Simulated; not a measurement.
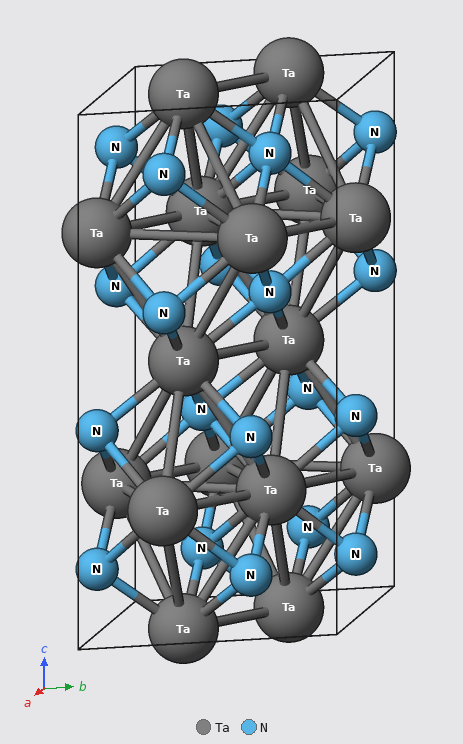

Figure: ball-and-stick view slightly off an axis. The edges of the conventional unit cell are marked.

Bonds shown: N–Ta up to 2.68 Å, Ta–Ta up to 3.13 Å (cut-off distances).

The composition is Ta$_{5}$N$_{6}$.

> What is N bonded to?

Each N has five Ta in a square pyramidal arrangement.

> How do the bonded atoms link up through the crystal?

The bonds build a three-dimensional framework.

The structure comes from a structure as deposited in the Crystallography Open Database. The cell was then strained or its atoms displaced on purpose. The atoms were relaxed in a fixed cell with the program, DFT, PBE, plane-wave PAW, scalar-relativistic, frozen cores.

At this level of theory the cell isn't at rest (compressed, at 30 GPa), so its distances can differ from those at equilibrium, the more so the softer the solid.

The run behind this (22 atoms in its input) took 15 s of wall time on 4 threads of AMD EPYC 9R45 (Zen 5), with a peak memory of 1.3 GiB. The host was shared, so the time is rough. The program was a development build.
